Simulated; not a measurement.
# How many bands does the GW gap of LaNbO4 (C2/c) need?

Aim: see how the G0W0 gap of LaNbO4 (C2/c) on LDA moves with empty bands and screening cutoff, and what each rung costs.

Main program and level: unnamed code; G0W0 on LDA, plane waves, PAW.

### 1. Set-up

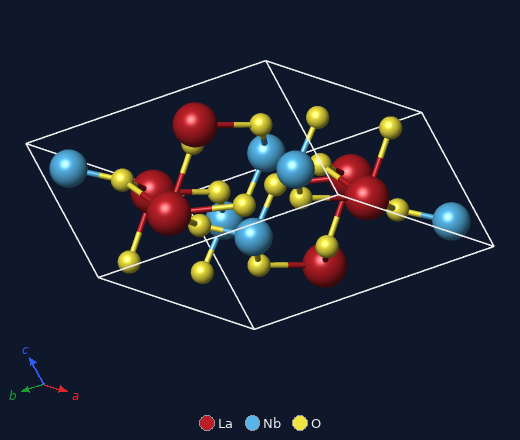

The cell as given, from a free direction (lanthanum red, niobium blue, oxygen yellow). This picture shows the conventional cell, with its axes. Some periodic images of atoms are drawn too.

Geometry: measured cell, ions relaxed with LDA. The runs that relaxed it are not among those shown. Spin-orbit coupling is left out unless a step names it. The default PAW set here is soft_2. Its files were made with PBE.

### 2. 125 empty bands, screening to 48 eV

Now the one-shot GW correction: screening in the RPA, then the self-energy of the levels asked for.

input.yaml

```yaml
crystal:
  lattice:
    - [3.6708003299, -5.7595, 0.0]
    - [3.6708003299, 5.7595, 0.0]
    - [-3.4059400324, 0.0, 3.931042379]
  atoms:
    - { symbol: La, position: [0.6299844719, 0.3700155281, 0.25] }
    - { symbol: La, position: [0.3700155281, 0.6299844719, 0.75] }
    - { symbol: Nb, position: [0.1021045416, 0.8978954584, 0.25] }
    - { symbol: Nb, position: [0.8978954584, 0.1021045416, 0.75] }
    - { symbol: O, position: [0.0552478889, 0.6492337013, 0.3415243402] }
    - { symbol: O, position: [0.3507662987, 0.9447521111, 0.1584756598] }
    - { symbol: O, position: [0.9447521111, 0.3507662987, 0.6584756598] }
    - { symbol: O, position: [0.6492337013, 0.0552478889, 0.8415243402] }
    - { symbol: O, position: [0.7953590848, 0.7316029856, 0.8130016407] }
    - { symbol: O, position: [0.2683970144, 0.2046409152, 0.6869983593] }
    - { symbol: O, position: [0.2046409152, 0.2683970144, 0.1869983593] }
    - { symbol: O, position: [0.7316029856, 0.7953590848, 0.3130016407] }
kpoints:
  mp_grid: { grid: [4, 4, 4] }
hamiltonian:
  xc: lda
scf:
  occupations: { method: fixed }
gw:
  n_empty_bands: 125
  ecut_chi: 48
  qp_bands: [v4, c4]
  qp_kpoints: band_edges
  screening: { model: contour_deformation }
```

Run with:

```bash
> dft run input.yaml --threads 24 --pin off --max-ram 82944MiB --backend cuda --events-out ev --progress --plain --runs-dir out --devices 1 --max-vram 78GiB
```

Numbers of over 12 decimals in the logs are rounded to 6 here.

The log of the run:

```text
GPUs: using 1 of 1 available (devices: 1).
Engine: dft, aarch64-unknown-linux-gnu
Pseudopotentials: kind: paw
Pseudopotential: La, paw, valence charge 11, recommended cutoff 420 eV (normal), La.paw
Pseudopotential: Nb, paw, valence charge 13, recommended cutoff 420 eV (normal), Nb.paw
Pseudopotential: O, paw, valence charge 6, recommended cutoff 420 eV (normal), O.paw
Functional definition: SPW92
  exchange = slater_x
  correlation = pw_c
[...]
Crystal: 12 atoms, lattice volume = 166.220 Å³
Basis set: ecut = 420 eV, 3257 PW (Γ)
Bands: 60, of which v1, the nominal top of the filled ones, is band 48 counted from 1 (47 counted from 0)
Symmetry: 4 space group operations
Space group: C2/c (ITA 15), of the structure as read, at distance tolerance 5.5e-5 Å
k-points: 24 of 64
Non-local potential: La, projectors of the file, l = 0: 3, l = 1: 2, l = 2: 2, l = 3: 3
Non-local potential: Nb, projectors of the file, l = 0: 3, l = 1: 2, l = 2: 2, l = 3: 1
Non-local potential: O, projectors of the file, l = 0: 2, l = 1: 2, l = 2: 1
PAW form: soft (Blöchl's): semilocal exchange-correlation on the pseudo side does not see the compensation charge
PAW frozen core: La, regenerated for the run's functional, and the local potential with it (the file was generated under x = pbe(κ = 0.804, μ = 0.219515), c = pbe(β = 0.066725))
PAW frozen core: Nb, regenerated for the run's functional, and the local potential with it (the file was generated under x = pbe(κ = 0.804, μ = 0.219515), c = pbe(β = 0.066725))
PAW frozen core: O, regenerated for the run's functional, and the local potential with it (the file was generated under x = pbe(κ = 0.804, μ = 0.219515), c = pbe(β = 0.066725))
PAW one-centre angular grid: La, 590 points (default); XC on 64 Gauss nodes
PAW one-centre angular grid: Nb, 590 points (default); XC on 64 Gauss nodes
PAW one-centre angular grid: O, 110 points (default); XC on 64 Gauss nodes
Initial density: superposition of atomic densities (neutral atoms: chi_scale 0, normalization atom), corrected by the library's trained network
Initial wavefunctions: pseudopotential atomic-orbital guess
[...]
Functional: x = slater, c = lda
SCF iter   1: F=—  HF=-25497.947280 eV  |F-HF|=—  |Δ(HF+E_count)|=         —  Δρ=1.75e-2  dr2=4.76e-1  ethr=1.77e-3  ⟨swp⟩=4.6  Hψ=4884  notcnv=0  defer=232
preconditioner: auto → Resta (q_TF=auto, 2.490 Å⁻¹)  ε∞=5.9  [insulator: Δε(μ)=3.434 eV  Ē_g=11.340 eV  n_scr=36 (ndim 8)  ℏωp=25.1 eV  f_vac=0.028  ε∞_Penn≈5.9]
SCF iter   2: F=—  HF=-25497.853906 eV  |F-HF|=—  |Δ(HF+E_count)|=   9.34e-2  Δρ=6.66e-3  dr2=5.11e-2  ethr=4.96e-4  ⟨swp⟩=2.6  Hψ=2607  notcnv=0  defer=234
SCF iter   3: F=—  HF=-25497.843968 eV  |F-HF|=—  |Δ(HF+E_count)|=   9.94e-3  Δρ=2.49e-3  dr2=6.35e-3  ethr=5.33e-5  ⟨swp⟩=2.2  Hψ=1876  notcnv=0  defer=240
SCF iter   4: F=—  HF=-25497.842634 eV  |F-HF|=—  |Δ(HF+E_count)|=   1.33e-3  Δρ=7.57e-4  dr2=9.43e-4  ethr=6.61e-6  ⟨swp⟩=2.9  Hψ=1902  notcnv=0  defer=240
SCF iter   5: F=—  HF=-25497.842488 eV  |F-HF|=—  |Δ(HF+E_count)|=   1.46e-4  Δρ=3.09e-4  dr2=1.60e-4  ethr=9.82e-7  ⟨swp⟩=2.0  Hψ=1963  notcnv=0  defer=240
SCF iter   6: F=—  HF=-25497.842471 eV  |F-HF|=—  |Δ(HF+E_count)|=   1.71e-5  Δρ=8.41e-5  dr2=1.38e-5  ethr=1.67e-7  ⟨swp⟩=2.0  Hψ=1773  notcnv=0  defer=224
SCF iter   7: F=—  HF=-25497.842474 eV  |F-HF|=—  |Δ(HF+E_count)|=   2.98e-6  Δρ=1.50e-5  dr2=5.41e-7  ethr=1.44e-8  ⟨swp⟩=2.8  Hψ=2607  notcnv=0  defer=215
SCF iter   8: F=-25497.842474 eV  HF=-25497.842474 eV  |F-HF|=5.88e-9  |Δ(HF+E_count)|=   2.03e-7  Δρ=2.93e-6  dr2=2.04e-8  ethr=1.04e-10  ⟨swp⟩=14.6  Hψ=6424  notcnv=0
SCF 1 converged in 8 iterations: F = -25497.842474 eV  dr2 = 2.04e-8
  greatest PAW one-centre occupation: 0.997 electrons in one spin orbital (limit 2), on the Nb atom at site 2 (counted from 0), in its partial waves of l = 0
[...]
NSCF: frozen V_eff on 24 k-points, pencils in batches of 32, up to order 240
[...]
SCF converged after 8 iterations
[...]
16    52     13.2061   -15.1839    -5.3174   -23.2827  0.7771    16.1345    15.9874  root ?
    17    45      7.9831   -25.3604     4.7879   -20.5522  0.7549     7.9628     7.9628  root
    17    46      8.2107   -25.5439     4.7455   -20.7967  0.7575     8.2090     8.2090  root
    17    47      8.2357   -25.3214     4.8208   -20.4603  0.7532     8.1954     8.1954  root
    17    48      8.3963   -25.6426     4.7284   -20.9222  0.7582     8.4044     8.4044  root
    17    49     12.5794   -13.3283    -4.5011   -19.9034  0.7896    14.7142    14.6534  root
    17    50     12.7953   -14.3667    -4.7574   -21.4741  0.7823    15.2347    15.1453  root
    17    51     12.8948   -14.5577    -5.1440   -22.3343  0.7824    15.6488    15.5274  root ?
    17    52     13.1393   -14.1005    -4.8242   -21.3069  0.7850    15.6121    15.5215  root
    18    45      8.0114   -25.4049     4.7257   -20.6610  0.7556     7.9932     7.9932  root
    18    46      8.1430   -25.4394     4.7892   -20.6753  0.7545     8.1682     8.1682  root
    18    47      8.3836   -25.4118     4.7467   -20.6579  0.7561     8.3764     8.3764  root
    18    48      8.5775   -25.8102     4.7854   -21.0335  0.7570     8.5862     8.5862  root
    18    49     12.4613   -12.1360    -4.5493   -18.6703  0.7995    14.4973    14.4463  root
    18    50     12.7276   -14.4592    -4.7311   -21.5324  0.7822    15.1570    15.0696  root
    18    51     12.8748   -13.5949    -4.7476   -20.5039  0.7844    15.1096    15.0362  root
    18    52     13.2614   -13.6502    -4.9879   -20.9184  0.7837    15.6286    15.5417  root
    19    45      7.9798   -25.1738     4.7565   -20.3743  0.7541     7.9368     7.9368  root
    19    46      8.1378   -25.3842     4.7450   -20.6284  0.7552     8.1270     8.1270  root
    19    47      8.2848   -25.5499     4.7693   -20.7609  0.7564     8.2652     8.2652  root
    19    48      8.4261   -25.6043     4.7682   -20.8390  0.7582     8.4290     8.4290  root
    19    49     12.5353   -13.5838    -4.5776   -20.3376  0.7888    14.7796    14.7114  root
    19    50     12.7918   -14.0572    -4.8517   -21.2745  0.7838    15.2479    15.1574  root
    19    51     12.9049   -14.0886    -4.8021   -21.2271  0.7843    15.3287    15.2413  root
    19    52     13.1663   -14.4943    -5.2195   -22.3454  0.7821    15.9210    15.7980  root ?
    20    45      8.0628   -25.1781     4.7760   -20.3684  0.7539     8.0292     8.0292  root
    20    46      8.0628   -25.1781     4.7760   -20.3684  0.7539     8.0292     8.0292  root
[...]
20    51     13.0807   -15.3210    -5.3063   -23.4554  0.7778    16.0580    15.9088  root ?
    20    52     13.0807   -15.3210    -5.3063   -23.4554  0.7778    16.0580    15.9088  root ?
[...]
21    52     13.2007   -15.6413    -6.1992   -25.2573  0.7773    16.8874    16.6175  root ?
[...]
22    51     12.7799   -13.9913    -4.8308   -21.1327  0.7834    15.1768    15.0906  root
    22    52     13.1280   -13.7329    -4.8893   -20.9991  0.7877    15.5944    15.5049  root
    23    45      8.1825   -25.4169     4.8219   -20.5721  0.7531     8.1595     8.1596  root
    23    46      8.1825   -25.4169     4.8219   -20.5721  0.7531     8.1595     8.1596  root
    23    47      8.2901   -25.4997     4.6759   -20.8313  0.7584     8.2975     8.2975  root
    23    48      8.2901   -25.4997     4.6759   -20.8313  0.7584     8.2975     8.2975  root
    23    49     12.5688   -13.3739    -4.5091   -19.9654  0.7891    14.7126    14.6512  root
    23    50     12.5688   -13.3739    -4.5091   -19.9654  0.7891    14.7126    14.6512  root
    23    51     13.1124   -15.2632    -5.2440   -23.2763  0.7777    16.0228    15.8814  root ?
    23    52     13.1124   -15.2632    -5.2440   -23.2763  0.7777    16.0228    15.8814  root ?
```

Elapsed: 11 s, on 1 × NVIDIA GB200 (shared by 2 runs) with 24 threads of Arm Neoverse V2, shared host; peak memory 1.5 GiB.

Numbers from this step:

```
bands summed                                 : 173
RPA ε∞ on this mesh (eigenvalues)            : 4.545, 4.652, 5.067
plane waves in the screening matrix          : 117
q-points in the mesh                         : 64
G0W0 gap on the mesh                         : 5.530 eV
k of the valence top                         : 0, 0, 0
k of the conduction bottom                   : -0.5, -0.5, 0
starting gap on the mesh                     : 3.660 eV
Z at the valence top                         : 0.7572
Z at the conduction bottom                   : 0.8037
least direct G0W0 gap on the computed points : 5.673 eV
```

The gap on the mesh goes from 3.66 eV to 5.53 eV, a correction of +1.87 eV. Between the two edge states, bare exchange in place of the xc potential would open the gap by 11.09 eV, and correlation takes back 9.22 eV.

### 3. 355 empty bands, screening to 96 eV

Bands and screening cutoff are moved together, since each hides the error of the other.

input.yaml, as its differences from that of step 2:

```diff
@@ -25,4 +25,4 @@
 gw:
-  n_empty_bands: 125
-  ecut_chi: 48
+  n_empty_bands: 355
+  ecut_chi: 96
   qp_bands: [v4, c4]
```

The log of the run:

```text
GPUs: using 1 of 1 available (devices: 1).
[...]
Crystal: 12 atoms, lattice volume = 166.220 Å³
Basis set: ecut = 420 eV, 3257 PW (Γ)
Bands: 60, of which v1, the nominal top of the filled ones, is band 48 counted from 1 (47 counted from 0)
Symmetry: 4 space group operations
[...]
k-points: 24 of 64
[...]
SCF iter   1: F=—  HF=-25497.947280 eV  |F-HF|=—  |Δ(HF+E_count)|=         —  Δρ=1.75e-2  dr2=4.76e-1  ethr=1.77e-3  ⟨swp⟩=4.6  Hψ=4884  notcnv=0  defer=232
[...]
SCF iter   8: F=-25497.842474 eV  HF=-25497.842474 eV  |F-HF|=5.88e-9  |Δ(HF+E_count)|=   2.03e-7  Δρ=2.93e-6  dr2=2.04e-8  ethr=1.04e-10  ⟨swp⟩=14.6  Hψ=6424  notcnv=0
SCF 1 converged in 8 iterations: F = -25497.842474 eV  dr2 = 2.04e-8
[...]
NSCF: frozen V_eff on 24 k-points, pencils in batches of 32, up to order 240
[...]
SCF converged after 8 iterations
[...]
16    52     13.2061   -15.1839    -5.7939   -23.2827  0.7697    15.6038    15.5110  root
    17    45      7.9831   -25.3604     4.5477   -20.5522  0.7468     7.7216     7.7226  root
    17    46      8.2107   -25.5439     4.5038   -20.7967  0.7491     7.9665     7.9673  root
    17    47      8.2357   -25.3214     4.5915   -20.4603  0.7447     7.9650     7.9660  root
    17    48      8.3963   -25.6426     4.4848   -20.9222  0.7494     8.1600     8.1607  root
    17    49     12.5794   -13.3283    -4.9594   -19.9034  0.7826    14.2296    14.1951  root
    17    50     12.7953   -14.3667    -5.2190   -21.4741  0.7748    14.7370    14.6837  root
    17    51     12.8948   -14.5577    -5.6177   -22.3343  0.7753    15.1287    15.0537  root
[...]
21    52     13.2007   -15.6413    -6.6733   -25.2573  0.7709    16.3234    16.1435  root ?
[...]
23    49     12.5688   -13.3739    -4.9696   -19.9654  0.7821    14.2255    14.1907  root
    23    50     12.5688   -13.3739    -4.9696   -19.9654  0.7821    14.2255    14.1907  root
    23    51     13.1124   -15.2632    -5.7215   -23.2763  0.7702    15.4931    15.4039  root
    23    52     13.1124   -15.2632    -5.7215   -23.2763  0.7702    15.4931    15.4039  root
```

Run time: 21 s. Hardware: 1 × NVIDIA GB200 (shared by 2 runs) with 24 threads; peak memory 2.3 GiB; 71 s of CPU time.

This step gave:

```yaml
bands_summed: 403
rpa_eps_infinity_on_this_mesh_eigenvalues: 4.502, 4.616, 5.023
plane_waves_in_the_screening_matrix: 357
q_points_in_the_mesh: 64
g0w0_gap_on_the_mesh: 5.310 eV
k_of_the_valence_top: 0, 0, 0
k_of_the_conduction_bottom: -0.5, -0.5, 0
starting_gap_on_the_mesh: 3.660 eV
z_at_the_valence_top: 0.7482
z_at_the_conduction_bottom: 0.7980
least_direct_g0w0_gap_on_the_computed_points: 5.456 eV
```

Against the run with 4×4×4 mesh, 125 empty bands, screening to 48 eV, the gap moves by −0.22 eV.

### 4. 763 empty bands, screening to 160 eV

input.yaml, as its differences from that of step 3:

```diff
@@ -25,4 +25,4 @@
 gw:
-  n_empty_bands: 355
-  ecut_chi: 96
+  n_empty_bands: 763
+  ecut_chi: 160.0
   qp_bands: [v4, c4]
```

The log of the run:

```text
GPUs: using 1 of 1 available (devices: 1).
[...]
Crystal: 12 atoms, lattice volume = 166.220 Å³
Basis set: ecut = 420 eV, 3257 PW (Γ)
Bands: 60, of which v1, the nominal top of the filled ones, is band 48 counted from 1 (47 counted from 0)
Symmetry: 4 space group operations
[...]
k-points: 24 of 64
[...]
17    51     12.8948   -14.5577    -5.8491   -22.3343  0.7718    14.8807    14.8223  root
[...]
21    52     13.2007   -15.6413    -6.8850   -25.2573  0.7675    16.0822    15.9317  root ?
[...]
23    49     12.5688   -13.3739    -5.1997   -19.9654  0.7788    13.9857    13.9606  root
    23    50     12.5688   -13.3739    -5.1997   -19.9654  0.7788    13.9857    13.9606  root
    23    51     13.1124   -15.2632    -5.9612   -23.2763  0.7664    15.2340    15.1643  root
    23    52     13.1124   -15.2632    -5.9612   -23.2763  0.7664    15.2340    15.1643  root
[key lines of the parts left out:]
SCF converged after 8 iterations
```

It took 61 s on 1 × NVIDIA GB200 (shared by 2 runs) with 24 threads; peak memory 4.4 GiB; 3 min of CPU time.

Numbers from this step:

| Item | Value |
| --- | --- |
| bands summed | 811 |
| RPA ε∞ on this mesh (eigenvalues) | 4.487, 4.595, 4.996 |
| plane waves in the screening matrix | 749 |
| G0W0 gap on the mesh | 5.364 eV |
| k of the valence top | 0, 0, 0 |
| k of the conduction bottom | -0.5, -0.5, 0 |
| starting gap on the mesh | 3.660 eV |
| least direct G0W0 gap on the computed points | 5.509 eV |

Against the run with 4×4×4 mesh, 355 empty bands, screening to 96 eV, the gap moves by +0.05 eV.

### 5. Changing the k mesh: 2×2×2 mesh, 355 empty bands, screening to 96 eV

Only the mesh changes. It samples the long-range screening, which converges on its own terms. Bands and cutoff differ from the step before, so it is read against an earlier run that matches them.

input.yaml, as its differences from that of step 4:

```diff
@@ -19,3 +19,3 @@
 kpoints:
-  mp_grid: { grid: [4, 4, 4] }
+  mp_grid: { grid: [2, 2, 2] }
 hamiltonian:
@@ -25,4 +25,4 @@
 gw:
-  n_empty_bands: 763
-  ecut_chi: 160.0
+  n_empty_bands: 355
+  ecut_chi: 96
   qp_bands: [v4, c4]
```

The log of the run:

```text
GPUs: using 1 of 1 available (devices: 1).
[...]
Crystal: 12 atoms, lattice volume = 166.220 Å³
Basis set: ecut = 420 eV, 3257 PW (Γ)
Bands: 60, of which v1, the nominal top of the filled ones, is band 48 counted from 1 (47 counted from 0)
Symmetry: 4 space group operations
[...]
k-points: 6 of 8
[...]
0    52     13.1951   -13.6949    -5.5800   -21.0283  0.7727    14.9985    14.9485  root
[...]
4    52     13.2012   -15.5970    -6.7281   -25.2569  0.7700    16.3174    16.1329  root ?
[...]
5    49     12.5685   -13.3040    -5.0438   -19.9648  0.7807    14.2211    14.1856  root
     5    50     12.5685   -13.3040    -5.0438   -19.9648  0.7807    14.2211    14.1856  root
     5    51     13.1125   -15.2251    -5.7638   -23.2735  0.7694    15.4877    15.3972  root
     5    52     13.1125   -15.2251    -5.7638   -23.2735  0.7694    15.4877    15.3972  root
[key lines of the parts left out:]
SCF converged after 8 iterations
```

Elapsed: 2.8 s, on 1 × NVIDIA GB200 (shared by 2 runs) with 24 threads; peak memory 1.4 GiB; 8.7 s of CPU time.

This step gave:

| Property | Result |
| --- | --- |
| bands summed | 403 |
| RPA ε∞ on this mesh (eigenvalues) | 4.530, 4.647, 5.090 |
| plane waves in the screening matrix | 357 |
| G0W0 gap on the mesh | 5.311 eV |
| k of the valence top | 0, 0, 0 |
| k of the conduction bottom | -0.5, -0.5, 0 |
| starting gap on the mesh | 3.657 eV |
| least direct G0W0 gap on the computed points | 5.462 eV |

Against the run with 4×4×4 mesh, 355 empty bands, screening to 96 eV, the gap moves by +0.0005 eV.

### 6. Changing the frequency model: 4×4×4 mesh, 355 empty bands, screening to 96 eV, plasmon pole

A plasmon pole stands in for the full frequency dependence of the screening; this run shows what that costs in accuracy.

input.yaml, as its differences from that of step 5:

```diff
@@ -19,3 +19,3 @@
 kpoints:
-  mp_grid: { grid: [2, 2, 2] }
+  mp_grid: { grid: [4, 4, 4] }
 hamiltonian:
@@ -29,2 +29,2 @@
   qp_kpoints: band_edges
-  screening: { model: contour_deformation }
+  screening: { model: godby_needs }
```

The log of the run:

```text
GPUs: using 1 of 1 available (devices: 1).
[...]
Crystal: 12 atoms, lattice volume = 166.220 Å³
Basis set: ecut = 420 eV, 3257 PW (Γ)
Bands: 60, of which v1, the nominal top of the filled ones, is band 48 counted from 1 (47 counted from 0)
Symmetry: 4 space group operations
[...]
k-points: 24 of 64
[...]
17    50     12.7953   -14.3667    -5.0718   -21.4741  0.8105    14.8479    14.8309  root
    17    51     12.8948   -14.5577    -5.4487   -22.3343  0.8121    15.2445    15.2227  root
[...]
23    49     12.5688   -13.3739    -4.8606   -19.9654  0.8149    14.3111    14.2997  root
    23    50     12.5688   -13.3739    -4.8606   -19.9654  0.8149    14.3111    14.2997  root
    23    51     13.1124   -15.2632    -5.5253   -23.2763  0.8088    15.6279    15.6002  root
    23    52     13.1124   -15.2632    -5.5253   -23.2763  0.8088    15.6279    15.6002  root
[key lines of the parts left out:]
SCF converged after 8 iterations
```

Run time: 33 s. Hardware: 1 × NVIDIA GB200 (shared by 2 runs) with 24 threads; peak memory 3 GiB.

This step gave:

```
bands summed                                 : 403
plasmon-pole fit frequency                   : 28.22 eV
RPA ε∞ on this mesh (eigenvalues)            : 4.502, 4.616, 5.023
plane waves in the screening matrix          : 357
G0W0 gap on the mesh                         : 5.331 eV
k of the valence top                         : 0, 0, 0
k of the conduction bottom                   : -0.5, -0.5, 0
starting gap on the mesh                     : 3.660 eV
least direct G0W0 gap on the computed points : 5.478 eV
```

Against the run with 4×4×4 mesh, 355 empty bands, screening to 96 eV, the gap moves by +0.02 eV.

(Part 1 of 2 ends here.)

[Paths, hosts, dates, memory and timing lines, banners, echoed tables and standing remarks are left out of the program output.]

[Logs are printed without paths, hosts, clocks, repeated set-up lines and the standing remarks that a program may print on its own settings, such as how far it seeks lower states.]

[Runs of the session that timed out or met a known fault of the program may be left out.]

[Cells called generated may have been cut or substituted from an entry of the Crystallography Open Database or the Materials Project.]

[Hosts, paths, dates, database ids (printed as entryN), source tags and the programs' standing remarks are cut or masked in the printed files.]
